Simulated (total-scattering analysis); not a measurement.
# Structure factor of glassy 40SiO₂–35Al₂O₃–25Li₂O (mol %)

The sample is glassy 40SiO₂–35Al₂O₃–25Li₂O (mol %) at 300 K, 603 atoms in a periodic box. The method: classical molecular dynamics, Morse and Coulomb pair potential with partial charges (Pedone, Malavasi, Menziani, Cormack and Segre, J. Phys. Chem. B 110, 11780 (2006)). The density is 2.76 g/cm³. All curves are averages over 8.0 ps. How it was made: 603 atoms placed at random at 2.4 g/cm³, melted at 3500 K for 8 ps, cooled at 200 K/ps. So fast a quench leaves no time for crystals.

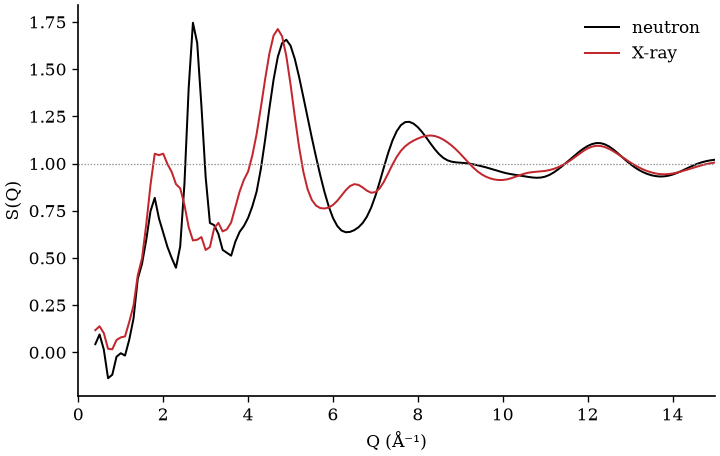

The X-ray curve is highest at Q = 4.70 Å⁻¹ (S ≈ 1.7), the neutron curve at 2.73 Å⁻¹ (S ≈ 1.8). The two differ because they weigh the pairs of atoms differently: Li–O counts for 5 % with X-rays (at Q = 0, by the numbers of electrons) and −10 % with neutrons, O–O for 26 % and 64 %. Li scatters neutrons with a negative length, so its pairs with other elements enter the neutron curve upside down. The first clear peak of the X-ray curve, at 1.96 Å⁻¹, stands for a repeat length of 2π/Q = 3.21 Å.

Unless a measurement is named, the values are calculated.

The run (LAMMPS, dynamics of 19601 steps in all, Li82Al114Si65O342, 603 atoms) took 63 s on 1 thread of Arm Neoverse V1, shared host.
